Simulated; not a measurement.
# Where Ta_Mg puts its levels in the gap of MgF2 (P4_2/mnm), part 2 of 2

Wanted: the transition levels of a substitutional impurity in MgF2 (P4_2/mnm), from a cell of 72 host atoms with 1 Mg taken out and 1 Ta put in.

Place-levels on PBEsol runs: charge-transition levels and formation energies with image-charge correction and potential alignment at the atomic sites; PAW set soft_1.

So far: The structure; Charge states; Levels against the band edges, PBEsol.

## (3) Levels against the band edges, PBEsol (continued)

Levels between the charges placed, in eV above the valence top:

```csv
,gap (eV),(+2/+1),(+1/0),(0/−1)
PBEsol,6.89,3.87,6.15,7.23
```

Corrections by state:

```csv
charge,moment (μB),image terms and alignment (eV),band filling (eV),ε used,"over the lowest of its charge, as the program ranks them, band filling apart (eV)"
+2,1.0,2.126,-,"principal values (4.84, 5.73, 5.73)",0.000
+1,2.0,0.668,-,"principal values (4.84, 5.73, 5.73)",0.000
0,1.0,0.000,-,-,0.000
−1,2.0,0.038,-0.014,"principal values (4.84, 5.73, 5.73)",0.000
+1,0.0,0.676,-,"principal values (4.84, 5.73, 5.73)",0.677
−1,0.0,0.010,-,"principal values (4.84, 5.73, 5.73)",0.322
```

The charged structures listed were also run neutral, and place-levels reads from each pair, by the potential or the spins, how wide the charge is by which they differ; that can be the carrier of either run.

```csv
charge,rms radius (Å),spread where it is widest against the cell (Å),wide from (Å),reading
+2,3.5,2.03,1.61,wide
+1,2.8,1.65,1.59,wide
−1,0.8,0.76,1.59,narrow
```

The neutral runs of these pairs need not share the spin of the lowest neutral state, and very wide values only mean spread over the cell.

From the program's caveats on the states, each cut to its opening words:

- charge +2 (1 μB): it parts from the run at its places by a charge that spreads by about 2 Å along one vector (1.6 Å or more is wide), by its potential at epsilon [2.03, 2.03, [...]
- charge +2 (1 μB): its alignment with the host at atomic sites is doubtful: the mean over the far sites moves by +0.1293 eV from their farther parts to their nearer, more than [...]
- charge +2 (1 μB): its displacements don't fall off away from the defect: farther atoms stand 0.033 Å off the host's places
- charge +2 (1 μB), +1 (2 μB): flagged: stability check not made
- charge +1 (2 μB): it parts from the run at its places by a charge that spreads by about 1.7 Å along one vector (1.6 Å or more is wide), by the spins about the atoms, where the [...]
- charge +1 (2 μB): its alignment with the host at atomic sites is doubtful: the mean over the far sites moves by +0.0624 eV from their farther parts to their nearer, more than [...]
- charge +1 (2 μB): its displacements don't fall off away from the defect: farther atoms stand 0.02 Å off the host's places
- charge 0 (1 μB): its displacements don't fall off away from the defect: farther atoms stand 0.028 Å off the host's places
- charge −1 (2 μB): a band-filling correction moves a carrier to the host's band edge, which changes its energy by -0.014 eV
- charge −1 (2 μB): its displacements don't fall off away from the defect: farther atoms stand 0.015 Å off the host's places
- charge +1: its alignment with the host at atomic sites is doubtful: the mean over the far sites moves by +0.0708 eV from their farther parts to their nearer, more than [...]
- charge +1: its displacements don't fall off away from the defect: farther atoms stand 0.018 Å off the host's places
- charge −1: its displacements don't fall off away from the defect: farther atoms stand 0.054 Å off the host's places

The host's formation energy from the elements is -3.531 eV per atom; it sets how far the chemical potentials can move.

Limit set by the element alone; other compounds of these elements are not counted. Chemical potentials from the elements' reference states: F 0.00 eV, Mg -10.59 eV, Ta 0.00 eV. Formation energy by charge state (F-rich; gap 6.89 eV):

```csv
charge,at valence top (eV),at conduction bottom (eV),correction included (eV)
+2,-12.93,0.84,2.13
+1,-9.06,-2.17,0.67
0,-2.91,-2.91,0.00
−1,4.31,-2.57,0.02
```

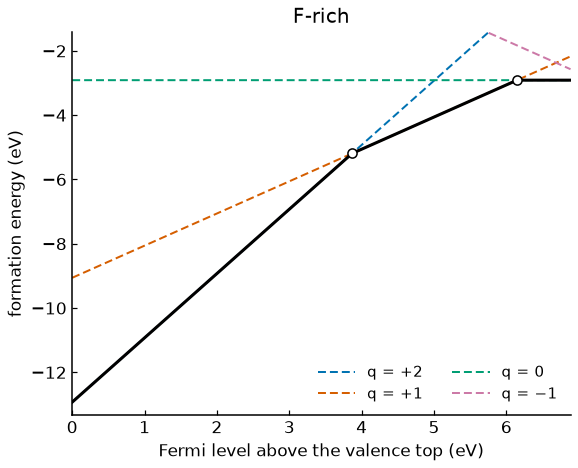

Formation energy against Fermi level; the thick line follows the lowest charge state and circles mark the transition levels.

Limit set by the element alone; other compounds of these elements are not counted. Chemical potentials from the elements' reference states: Mg 0.00 eV, F -5.30 eV, Ta 0.00 eV. Formation energies (Mg-rich), with the Fermi level at the valence top and at the conduction bottom (gap 6.89 eV):

```csv
charge,at valence top (eV),at conduction bottom (eV),correction included (eV)
+2,-2.34,11.44,2.13
+1,1.53,8.42,0.67
0,7.68,7.68,0.00
−1,14.91,8.02,0.02
```

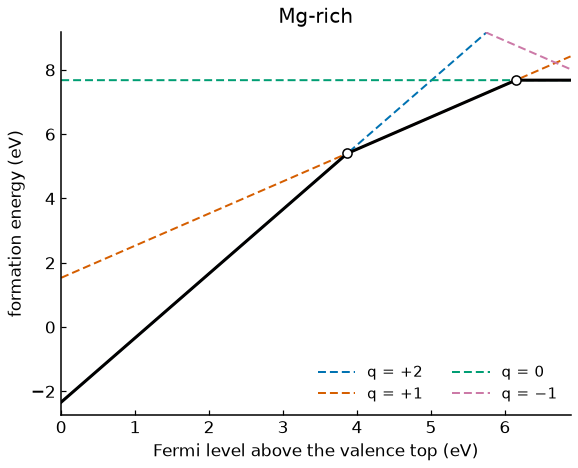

Formation energy against Fermi level; the thick line follows the lowest charge state and circles mark the transition levels.

Charge transition levels, in eV, zero at the valence-band top of the host:

```csv
,conduction bottom,valence top
Ta_Mg,6.89,0.00
```

```csv
,level,energy (eV)
Ta_Mg,(+2/+1),3.87
Ta_Mg,(+1/0),6.15
Ta_Mg,(0/−1),7.23
```

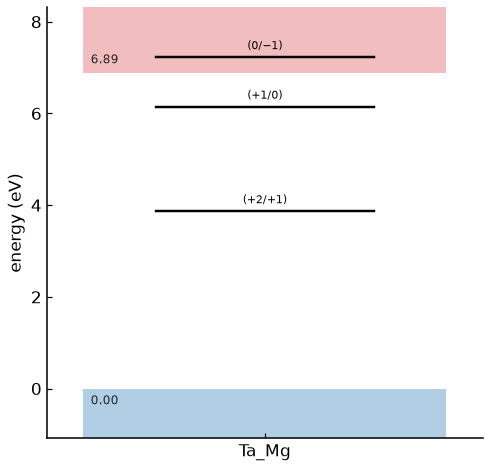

Charge transition levels. Shaded: valence and conduction bands.

## (4) Outcome

```yaml
gap_of_the_host: 6.89 eV (PBEsol)
level_plus_2_plus_1: 3.87 eV above the valence top
level_plus_1_over_0: 6.15 eV above the valence top
level_0_minus_1: 7.23 eV above the valence top, past the conduction bottom (7.24 eV above the valence top without the band-filling term)
lowest_of_the_charges_placed_just_above_the_valence_top_0p02_ev: +2
lowest_of_the_charges_placed_just_below_the_conduction_bottom_0p02_ev: 0
lowest_formation_energy_at_mid_gap_of_the_charges_run_f_rich: -6.04 eV
lowest_formation_energy_at_mid_gap_of_the_charges_run_mg_rich: 4.55 eV
```

Of the charges placed (−1, 0, +1 and +2), the lowest changes at 3.87 eV (+2/+1) and 6.15 eV (+1/0) above the valence top, in a gap of 6.89 eV. Charges above +2 were not placed, so these runs say nothing of levels that involve them. States placed: +2 at 1 μB; +1 at 2 μB and 0 μB; 0 at 1 μB; −1 at 2 μB and 0 μB. Other spin states or structures, where not listed, weren't placed. The program finds carriers beyond a band edge of the host and adds a band-filling term at charge −1 (-0.01 eV); steps to such a charge show no bound level, and a defect level inside a band would be read the same way. Corrections reach 2.1 eV, so the cell is small for these charges and their levels are rough. Ta is taken at its element; compounds, which aren't counted here, bound the chemical potentials and would shift these formation energies. The lowest formation energy (F-rich) is negative across the gap, so the defect would form by itself: these chemical potentials lie beyond what competing compounds allow, or the host is unstable against it. The program doubts the alignment of potentials for at least one state, a sign that the cell is small. What this leaves open: PBEsol makes the gap too small and tends to spread out bound carriers; where a gas molecule sets a chemical potential or the host's formation energy, its binding is uncorrected; spin–orbit coupling, which can matter with heavy atoms, is left out.

Measured cost of this study's runs, whether or not they are used above, all on 4 threads of Intel Xeon Platinum 8259CL at 2.50GHz (Skylake/Cascade Lake), shared host:

| run | level | formula | atoms | charge | k-mesh | cutoff | runs | wall time |
| --- | --- | --- | --- | --- | --- | --- | --- | --- |
| relaxation of atoms | PBEsol | Mg23TaF48 | 72 | -1 to +1 | 1×1×1 | 420 eV | 2 | 2.2 to 6.8 min each |
| relaxation of atoms | PBEsol, spin-polarised | Mg23TaF48 | 72 | -1 to +2 | 1×1×1 | 420 eV | 4 | 2.2 to 5.3 min each |
| relaxation of atoms | PBEsol | MgF2 | 18 | 0 | 2×2×1 | 420 eV | 1 | 5.9 s |
| SCF and bands | PBEsol | MgF2 | 6 | 0 | 6×6×9 | 420 eV | 2 | 4 to 7.1 s each |
| SCF, from a saved state | PBEsol | Mg23TaF48 | 72 | -1 to +1 | 2×2×2 | 420 eV | 2 | 66 to 98 s each |
| SCF, from a saved state | PBEsol, spin-polarised | Mg23TaF48 | 72 | 0 | 2×2×2 | 420 eV | 5 | 2.4 to 44 min each |
| SCF and fields at the nuclei, from a saved state | PBEsol, spin-polarised | Mg23TaF48 | 72 | -1 to +2 | 2×2×2 | 420 eV | 4 | 2.6 to 3.4 min each |
| SCF | PBEsol | MgF2 | 18 | 0 | 4×4×2 | 420 eV | 1 | 2.4 s |
| place-levels (post-processing) | PBEsol | Mg23TaF48 | 72 | 0 | – | – | 1 | 1.2 s |

Each time is that of one step. Some steps read the files of earlier runs, which need not all be listed here.

[Logs are printed without paths, hosts, clocks, repeated set-up lines and the standing remarks that a program may print on its own settings, such as how far it seeks lower states.]

[Hosts, paths, dates, database ids (printed as entryN), source tags and the programs' standing remarks are cut or masked in the printed files.]

[Where a table of states has a column of steps, it counts the stored structures, which are thinned; the runs took as many ionic steps or more.]

[A defect's name tells the site on which it was built; relaxed atoms can leave that site.]

[For some hosts the program warned that the k-mesh of the response run may be too coarse for force constants and the static dielectric constant; such warnings are not shown here.]
